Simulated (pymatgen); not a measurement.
# Indexing a cubic powder pattern

A cubic substance gives the powder pattern below with neutrons of 1.1545 Å. The first six lines stand at 2θ = 14.41°, 23.63°, 27.79°, 29.05°, 33.67° and 36.79°. What is the lattice, and how long is the edge of its cell?

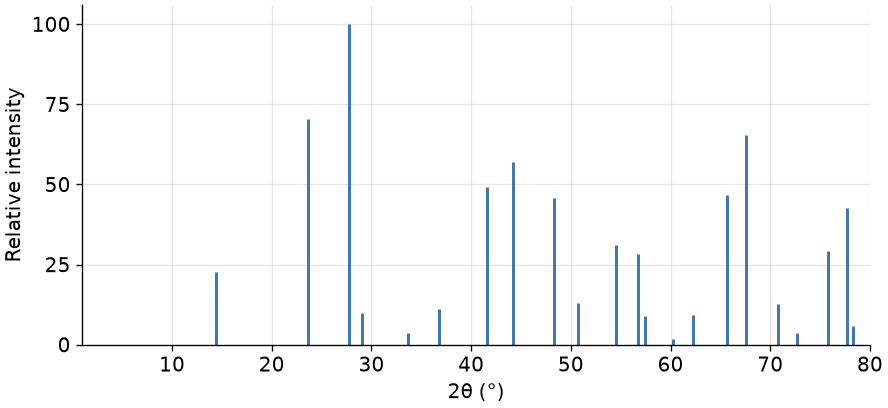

## Solution

For a cubic cell sin² θ = λ²(h² + k² + l²)/(4a²), so the values of sin² θ stand to each other as sums of three squares. Divided by the first they become whole only when multiplied by 3:

| 2θ (°) | sin² θ | ratio to the first | × 3 | hkl | a (Å) |
| --- | --- | --- | --- | --- | --- |
| 14.41 | 0.01573 | 1.000 | 3 | 111 | 7.972 |
| 23.63 | 0.04192 | 2.665 | 8 | 220 | 7.974 |
| 27.79 | 0.05767 | 3.666 | 11 | 311 | 7.972 |
| 29.05 | 0.06290 | 3.999 | 12 | 222 | 7.973 |
| 33.67 | 0.08388 | 5.332 | 16 | 400 | 7.973 |
| 36.79 | 0.09958 | 6.331 | 19 | 331 | 7.974 |

The sums 3, 8, 11, 12, 16, 19 belong to indices that are all even or all odd ((111), (220), (311), (222), (400), (331)), which marks a face-centred lattice. Each line then gives a = λ√(h² + k² + l²)/(2 sin θ); the mean is 7.973 Å. The lines were computed for YbAl₂ (space group Fd3̄m) with a = 7.973 Å. Lines under 1 % of the strongest are left out.

Cost of the run (pymatgen, neutron powder pattern, YbAl2): 1.2 s of wall time on 1 thread of Intel Xeon 6975P-C (Granite Rapids), shared host.
